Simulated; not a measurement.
# Single-point calculation of Zr$_{11}$PO$_{24}$ (charge +1) (part 1 of 2)

The run: single-point calculation of Zr$_{11}$PO$_{24}$ (defect cell, 36 atoms in the cell, total charge +1). Method and program: DFT PBE, scalar-relativistic, plane waves, PAW, spin-polarised.

The structure derives from an entry of the Crystallography Open Database. Figures and captions count atoms from 1; the log counts them from 0 in places.

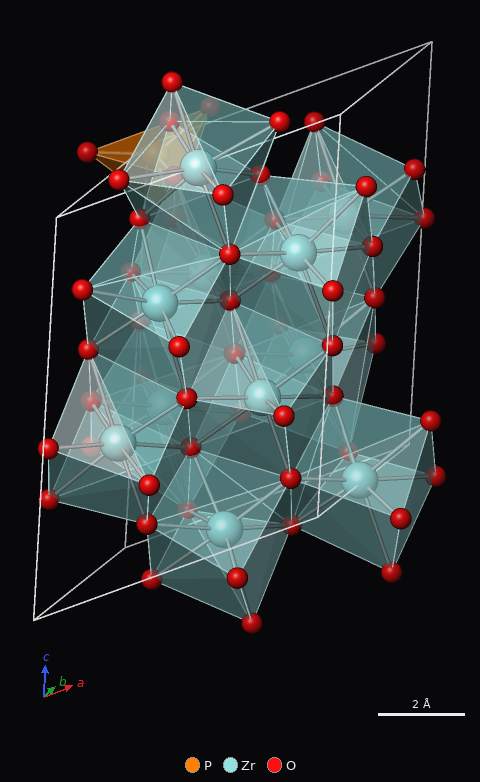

**Figure 1.** The structure (polyhedral view of the cell of the calculation, seen slightly off an axis; polyhedra are completed across the faces of the cell). An atom can appear more than once, as a periodic image.

**Key numbers**

```json
{"quantity": "outcome", "value": "converged"}
{"quantity": "electrons treated", "value": "280"}
{"quantity": "free energy", "value": "−60464.7495 eV"}
{"quantity": "Fermi energy", "value": "12.372 eV"}
{"quantity": "gap on the k-point mesh", "value": "2.02 eV"}
{"quantity": "net moment of the cell", "value": "0.00 μB"}
{"quantity": "integrated absolute moment", "value": "0.00 μB"}
{"quantity": "largest force (length of the vector)", "value": "3.877 eV/Å"}
{"quantity": "hardware", "value": "4 threads of Arm Neoverse V2, 24 GiB of memory available, shared host"}
{"quantity": "wall time", "value": "100 s (CPU time 6.6 min)"}
{"quantity": "peak memory", "value": "2.2 GiB"}
```

**Remarks**

Warnings of the run: some starting moments were not kept. The cell is charged and computed with a neutralising background, so its energy and pressure depend on the cell and aren't those of a real crystal.

**Input file**
```yaml
crystal:
  lattice:
    - [-5.07, 5.07, 0.0]
    - [0.0, 5.07, 5.07]
    - [2.535, 7.605, -5.07]
  atoms:
    - { symbol: P, position: [0.0604104358, -0.0994865579, -0.0216849887], spin: 0.14 }
    - { symbol: Zr, position: [0.6735811635, 0.3304985953, 0.3216615071] }
    - { symbol: Zr, position: [0.3401245747, 0.6610465002, 0.6583639716] }
    - { symbol: Zr, position: [0.5131530746, 0.4909944291, 0.0064880351] }
    - { symbol: Zr, position: [0.1598060394, 0.8430401359, 0.3378203236] }
    - { symbol: Zr, position: [0.822604219, 0.1720610981, 0.6709850546] }
    - { symbol: Zr, position: [-0.0107621676, 0.4910771824, 0.0063302201] }
    - { symbol: Zr, position: [0.6591485007, 0.8429241214, 0.3379877721] }
    - { symbol: Zr, position: [0.333808419, 0.1719231479, 0.6710287044] }
    - { symbol: Zr, position: [0.4949801731, 0.014632924, -0.0052687991] }
    - { symbol: Zr, position: [0.1585794308, 0.3445937714, 0.3379267921] }
    - { symbol: Zr, position: [0.8317302722, 0.6640568639, 0.6721382199] }
    - { symbol: O, position: [0.7950717815, 0.3183334168, 0.0915562014], spin: 0.2 }
    - { symbol: O, position: [0.4665480735, 0.6384500713, 0.4281307392] }
    - { symbol: O, position: [0.1185361084, -0.0345809428, 0.7966093678], spin: 0.06 }
    - { symbol: O, position: [0.2604716026, 0.8604391536, 0.0518017812], spin: 0.1 }
    - { symbol: O, position: [0.9556871446, 0.1987908343, 0.4015484473] }
    - { symbol: O, position: [0.6188615189, 0.5311966065, 0.7388572097] }
    - { symbol: O, position: [0.8273862831, 0.8605588537, 0.050874027], spin: 0.1 }
    - { symbol: O, position: [0.443409066, 0.1986851511, 0.4018034767] }
    - { symbol: O, position: [0.1104714982, 0.5315336944, 0.7392034375] }
    - { symbol: O, position: [0.2888387497, 0.313651144, 0.1083121762] }
    - { symbol: O, position: [0.9587155043, 0.6431545116, 0.4390604067] }
    - { symbol: O, position: [0.6399222405, -0.0306868024, 0.7505897322] }
    - { symbol: O, position: [0.4026487399, -0.0463344403, 0.241059653] }
    - { symbol: O, position: [0.0493775907, 0.2944079503, 0.6064415006] }
    - { symbol: O, position: [0.7005099906, 0.6604331794, 0.9380920216] }
    - { symbol: O, position: [0.8612628416, 0.5389668833, 0.2385087837] }
    - { symbol: O, position: [0.508939439, 0.8674275221, 0.5729763757] }
    - { symbol: O, position: [0.2347770148, 0.2058538335, 0.89915252], spin: 0.2 }
    - { symbol: O, position: [0.3613063201, 0.5384599354, 0.238784975] }
    - { symbol: O, position: [0.0503235642, 0.8674948493, 0.5727753127] }
    - { symbol: O, position: [0.6593800588, 0.2061133675, 0.899081436], spin: 0.2 }
    - { symbol: O, position: [0.8638103838, -0.0173455423, 0.2891944771], spin: 0.2 }
    - { symbol: O, position: [0.5425868681, 0.3160709783, 0.597972845] }
    - { symbol: O, position: [0.2154278581, 0.6378443117, 0.9315707226], spin: 0.2 }
magnetization:
  spin_polarized: true
total_charge: 1
basis:
  ecutwfc: 420
  fft_grid_basis: typed
kpoints:
  mp_grid: { grid: [2, 2, 2] }
hamiltonian:
  xc: pbe
  pseudopotentials: { kind: paw }
scf:
  occupations: { method: gaussian, width: 0.05 }
output:
  forces: true
  stress: false
  eigenvalues: true
  bader: true
  write_density: true
  volumetric_format: npy
  populations: true
```

Command:
```bash
dft run input.yaml --threads 4 --pin off --max-ram 10240MiB --backend cpu --events-out ev --progress --plain --runs-dir out
```

**What the program printed**
```
Engine: dft, aarch64-unknown-linux-gnu
Pseudopotentials: kind: paw
Pseudopotential: P, paw, valence charge 5, recommended cutoff 420 eV (normal), P.paw
Pseudopotential: Zr, paw, valence charge 12, recommended cutoff 420 eV (normal), Zr.paw
Pseudopotential: O, paw, valence charge 6, recommended cutoff 420 eV (normal), O.paw
Functional definition: PBE
  parameter kappa = 0.804
  parameter beta = 0.06672455060314922
  exchange = pbe_x(kappa = kappa, mu = beta*pi^2/3)
  correlation = pbe_c(beta = beta)
Crystal: 36 atoms, lattice volume = 390.972 Å³
Basis set: ecut = 420 eV, 7567 PW (Γ), exchange–correlation on 96×96×128 points (8 copies of the dense FFT grid, shifted against one another)
Bands: 177, of which v1, the nominal top of the filled ones, is band 140 counted from 1 (139 counted from 0)
Symmetry: 1 space group operations
Space group: P1 (ITA 1), of the structure as read, at distance tolerance 7.3e-5 Å
Magnetic group: BNS 1.1 (UNI 1), of the structure as read, at distance tolerance 7.3e-5 Å
k-points: 8
Non-local potential: P, projectors of the file, l = 0: 2, l = 1: 2, l = 2: 2
Non-local potential: Zr, projectors of the file, l = 0: 3, l = 1: 2, l = 2: 2, l = 3: 2
Non-local potential: O, projectors of the file, l = 0: 2, l = 1: 2, l = 2: 1
PAW form: soft (Blöchl's): semilocal exchange-correlation on the pseudo side does not see the compensation charge
PAW one-centre angular grid: P, 110 points (default); XC on 64 Gauss nodes
PAW one-centre angular grid: Zr, 590 points (default); XC on 64 Gauss nodes
PAW one-centre angular grid: O, 110 points (default); XC on 64 Gauss nodes
Initial density: superposition of atomic densities (chi_scale 0.1, normalization cell, long waves kept (reshape's long-wave potential 0.37 eV rms))
Starting moments: Σ|m| = 1.4 μB on 9 of 36 sites
Initial wavefunctions: pseudopotential atomic-orbital guess
Functional: x = pbe(κ = 0.804, μ = 0.2195149727645171), c = pbe(β = 0.06672455060314922)
SCF iter   1: F=—  HF=-60460.877803 eV  |F-HF|=—  |Δ(HF+E_count)|=         —  Δρ=4.30e-2 (↑4.30e-2 ↓4.00e-2)  dr2=6.22e1  dr2_m=1.54e-1  M=0.000 μB ∫|m|=0.224 μB  β_m=0.30  ethr=3.10e-3  ⟨swp⟩=6.0  Hψ=10612  notcnv=0  defer=80
Mixer restart at iter 1: flushing history
preconditioner: auto → Resta (q_TF=auto, 2.581 Å⁻¹)  ε∞=4.3  [insulator: Δε(μ)=1.084 eV  Ē_g=16.617 eV  σ=0.050 eV  W_gap=1.00  n_scr=108 (ndim 8)  ℏωp=30.2 eV  f_vac=0.000  D(μ)=0.00/eV (n_scr^D=0)  ε∞_Penn≈4.3]
spin=Collinear: Resta preconditioning applied to the charge; magnetization (m = ρ↑ − ρ↓) channel mixes plain (no charge-response kernel on spin).
SCF iter   2: F=—  HF=-60452.838003 eV  |F-HF|=—  |Δ(HF+E_count)|=    8.04e0  Δρ=2.55e-2 (↑2.43e-2 ↓2.55e-2)  dr2=1.88e1  dr2_m=8.55e-2  M=0.000 μB ∫|m|=0.151 μB  β_m=0.45  ethr=3.10e-3  ⟨swp⟩=2.8  Hψ=4526  notcnv=0  defer=498
SCF iter   3: F=—  HF=-60461.922035 eV  |F-HF|=—  |Δ(HF+E_count)|=    9.08e0  Δρ=1.21e-2 (↑1.13e-2 ↓1.21e-2)  dr2=2.21e0  dr2_m=1.42e-2  M=0.000 μB ∫|m|=0.069 μB  β_m=0.58  ethr=3.10e-3  ⟨swp⟩=3.2  Hψ=4948  notcnv=0  defer=514
SCF iter   4: F=—  HF=-60464.650991 eV  |F-HF|=—  |Δ(HF+E_count)|=    2.73e0  Δρ=4.32e-3 (↑4.32e-3 ↓4.19e-3)  dr2=2.38e-1  dr2_m=3.52e-4  M=0.000 μB ∫|m|=0.019 μB  β_m=0.77  ethr=7.88e-4  ⟨swp⟩=4.6  Hψ=5000  notcnv=0  defer=506
SCF iter   5: F=—  HF=-60464.746316 eV  |F-HF|=—  |Δ(HF+E_count)|=   9.53e-2  Δρ=2.15e-3 (↑2.15e-3 ↓2.15e-3)  dr2=6.33e-2  dr2_m=3.79e-6  M=0.000 μB ∫|m|=0.003 μB  β_m=0.68  ethr=8.50e-5  ⟨swp⟩=3.1  Hψ=4478  notcnv=0  defer=506
SCF iter   6: F=—  HF=-60464.741671 eV  |F-HF|=—  |Δ(HF+E_count)|=   4.64e-3  Δρ=6.45e-4 (↑6.45e-4 ↓6.43e-4)  dr2=6.02e-3  dr2_m=3.00e-6  M=0.000 μB ∫|m|=0.001 μB  β_m=0.74  ethr=2.26e-5  ⟨swp⟩=2.0  Hψ=4364  notcnv=0  defer=506
SCF iter   7: F=—  HF=-60464.747836 eV  |F-HF|=—  |Δ(HF+E_count)|=   6.17e-3  Δρ=3.23e-4 (↑3.16e-4 ↓3.23e-4)  dr2=1.54e-3  dr2_m=4.41e-7  M=0.000 μB ∫|m|=0.000 μB  β_m=0.73  ethr=2.15e-6  ⟨swp⟩=2.0  Hψ=4120  notcnv=0  defer=506
SCF iter   8: F=—  HF=-60464.749176 eV  |F-HF|=—  |Δ(HF+E_count)|=   1.34e-3  Δρ=1.14e-4 (↑1.14e-4 ↓1.14e-4)  dr2=1.93e-4  dr2_m=4.13e-8  M=0.000 μB ∫|m|=0.000 μB  β_m=0.79  ethr=5.51e-7  ⟨swp⟩=2.0  Hψ=4409  notcnv=0  defer=506
SCF iter   9: F=—  HF=-60464.749315 eV  |F-HF|=—  |Δ(HF+E_count)|=   1.39e-4  Δρ=4.32e-5 (↑4.32e-5 ↓4.23e-5)  dr2=2.43e-5  dr2_m=5.63e-9  M=0.000 μB ∫|m|=0.000 μB  β_m=0.79  ethr=6.90e-8  ⟨swp⟩=2.0  Hψ=4449  notcnv=0  defer=506
SCF iter  10: F=—  HF=-60464.749524 eV  |F-HF|=—  |Δ(HF+E_count)|=   2.09e-4  Δρ=2.65e-5 (↑2.65e-5 ↓2.63e-5)  dr2=8.29e-6  dr2_m=2.66e-9  M=0.000 μB ∫|m|=0.000 μB  β_m=0.70  ethr=8.69e-9  ⟨swp⟩=2.0  Hψ=5031  notcnv=0  defer=506
SCF iter  11: F=—  HF=-60464.749524 eV  |F-HF|=—  |Δ(HF+E_count)|=   4.37e-7  Δρ=8.84e-6 (↑8.65e-6 ↓8.84e-6)  dr2=8.32e-7  dr2_m=1.39e-9  M=0.000 μB ∫|m|=0.000 μB  β_m=0.71  ethr=2.96e-9  ⟨swp⟩=2.0  Hψ=4448  notcnv=0  defer=506
SCF iter  12: F=—  HF=-60464.749525 eV  |F-HF|=—  |Δ(HF+E_count)|=   6.53e-7  Δρ=3.06e-6 (↑2.98e-6 ↓3.06e-6)  dr2=1.17e-7  dr2_m=2.90e-10  M=0.000 μB ∫|m|=0.000 μB  β_m=0.78  ethr=2.97e-10  ⟨swp⟩=2.0  Hψ=4369  notcnv=0  defer=506
SCF iter  13: F=-60464.749525 eV  HF=-60464.749525 eV  |F-HF|=1.29e-8  |Δ(HF+E_count)|=   1.10e-7  Δρ=1.85e-6 (↑1.85e-6 ↓1.83e-6)  dr2=3.85e-8  dr2_m=2.86e-11  M=0.000 μB ∫|m|=0.000 μB  ethr=3.57e-11  ⟨swp⟩=17.0  Hψ=18517  notcnv=0
SCF 1 converged in 13 iterations: F = -60464.749525 eV  dr2 = 3.85e-8
  greatest PAW one-centre occupation: 0.995 electrons in one spin orbital (limit 2), on the Zr atom at site 11 (counted from 0), in its partial waves of l = 0
```

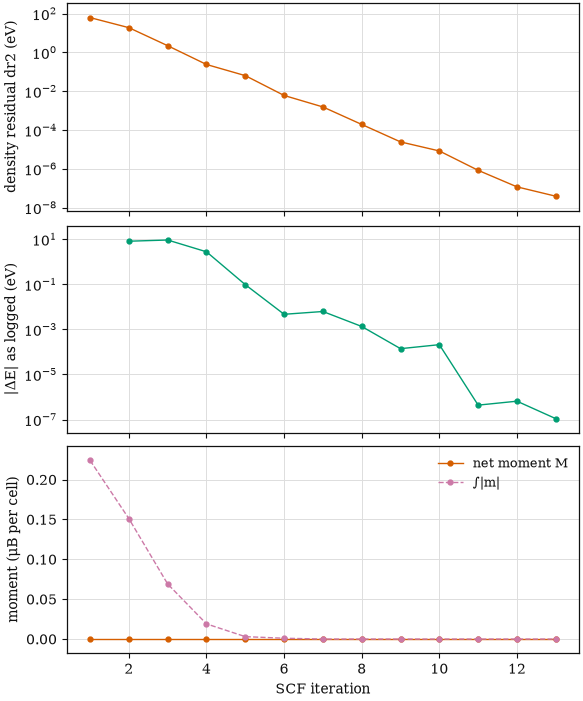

**Figure 2.** Convergence of the self-consistent field: density residual dr2, size of the energy change and magnetic moment against the SCF iteration. The residual falls at every step. The net moment stays at 0.0 μB per cell, and ∫|m| falls to zero.

```
WARN: the starting moments were not kept: the SCF closed with an absolute magnetisation of 7.0e-6 μB, where they sum to 1.4 μB in size (9 sites). That is at most 0.1 of that sum. Measured as dr2_m measures the in/out step, that magnetisation stands 4.6e-12 eV from none, at or under the dr2_threshold of 1.0e-7 eV: it is no larger than a step whose dr2_m would equal this threshold. The system may hold no moment; this SCF shows only that its start led to no more than that. To try another start: raise the starting moments (crystal.atoms[].spin, magnetization.per_species, magnetization.initial_magnetization, or on a non-collinear deck that types none of these the spinor_matrix: blocks that start its atoms; where the total moment is fixed, keep their sum and leave initial_magnetization as it is; typed ones take the place of any that the run laid by itself, positive ones on a crystal's lanthanoids without a Hubbard term where scf.initial_density.shell_occupations: [] is typed) or, if the notice of its spin-set hold's release reads "site moments contracting" or "site moments show no strong build", lengthen the hold (scf.mixing.spin_hold: { on: { confirm: 4 } }). Each may lead to a state that holds a moment. A second SCF, from the converged charge density, with the starting moments and any scf.initial_density.shell_occupations laid on it anew, would have followed, and was not run: the deck does not ask for one (magnetization.retry_lost_moments is false, the default). To let it run, set magnetization.retry_lost_moments: true and run the deck again, where that key's refused combinations let it; where memory then withholds it, that run's warning says so.
SCF converged after 13 iterations
Magnetization: 0.0000 μB (140.0000 up, 140.0000 down)
Absolute magnetization: 0.0000 μB (∫|ρ↑−ρ↓|, with the PAW one-centre terms)
Spin contamination: 0.0000 ħ² per cell (⟨S²⟩ above its minimum at these occupations)
Per-site moments (μB) at R_I (Å): [(3.572670628361184e-8, 0.6788761791677421), (7.902117958958533e-8, 0.8341089279970526), (1.6379563261566902e-8, 0.835995397752188), (1.2062362996158964e-7, 0.8400138434189538), (6.245609917286145e-8, 0.8413297190332116), (6.080072038877902e-8, 0.8362635291850192), (1.1823401953844901e-7, 0.8400934479191068), (6.481531757667153e-8, 0.8406173652801818), (6.027732116172534e-8, 0.8362776357449542), (1.1032763661429107e-7, 0.868528353021774), (6.743148062335107e-9, 0.8355161841373309), (7.815842235487055e-9, 0.8319259144963032), (-5.301900506978009e-7, 0.8341089279970526), (3.1669099896973908e-9, 0.835995397752188), (-1.7077849388012407e-8, 0.6788761791677421), (-1.102351939038673e-7, 0.7017367427889272), (-9.617639907405477e-9, 0.8445795377079309), (-1.0109518189473436e-8, 0.8386502595119687), (-1.0975175714749393e-7, 0.7003008573147653), (-1.0119298555957052e-8, 0.8445242847644004), (-1.2448427249891075e-8, 0.8388496267962814), (-1.1158284106641717e-8, 0.8355161841373309), (4.217018429596198e-10, 0.8459894000734471), (-1.7962512633301825e-8, 0.8319259144963032), (-2.7196811475932895e-8, 0.8652686213810866), (-1.844867327101841e-8, 0.8509620745569069), (-8.561208918228536e-9, 0.8629815992507444), (-3.158954826421361e-8, 0.8506823980337266), (-1.6321189472159146e-8, 0.8556689768025376), (-5.896915555570361e-7, 0.8362776357449542), (-2.8277221820483848e-8, 0.850938865026877), (-1.7188223874662278e-8, 0.8554886434735531), (-5.905636152995627e-7, 0.8362635291850192), (-6.000684872934724e-7, 0.8406173652801818), (-1.6602306913530417e-8, 0.8535480954119778), (-4.8366342521613e-7, 0.6937815812254826)]
Free energy (F): -60464.749525 eV
Harris-Foulkes:  -60464.749525 eV  (|F-HF|=1.29e-8)
Internal energy: -60464.749525 eV  (E = F + TS)
E sigma→0 (E₀):  -60464.749525 eV
Fermi energy:    12.372105 eV
--- Per-component energies (eV) ---
  E_band       = -716.114332
  E_kinetic    = 8000.495831
  E_local      = -13741.497542  (includes V_loc(G=0)·N_el)
  E_nonlocal   = 2010.175650
  E_hartree    = 4600.799805
  E_xc         = -3637.669832
  E_vxc        = -4456.835003  (∫ρ·V_xc dr)
  E_paw        = -36843.982140  (= ΣΔE_a)
  E_vpaw       = -1730.105356  (= ΣTr[D̂ρ^β])
  E_aug_tail   = 0.059715  (compensation charges beyond the density's cutoff)
  E_ewald      = -20853.131011
  E_smearing   = -0.000000  (= −TS)
  E_closure    = 0.000000  (closes the sum)
  E_deformation_potential = 21.214765  (in the stress; not in F)
  Σ components = -60464.749525   (vs F -60464.749525, Δ=0.00e0)
```
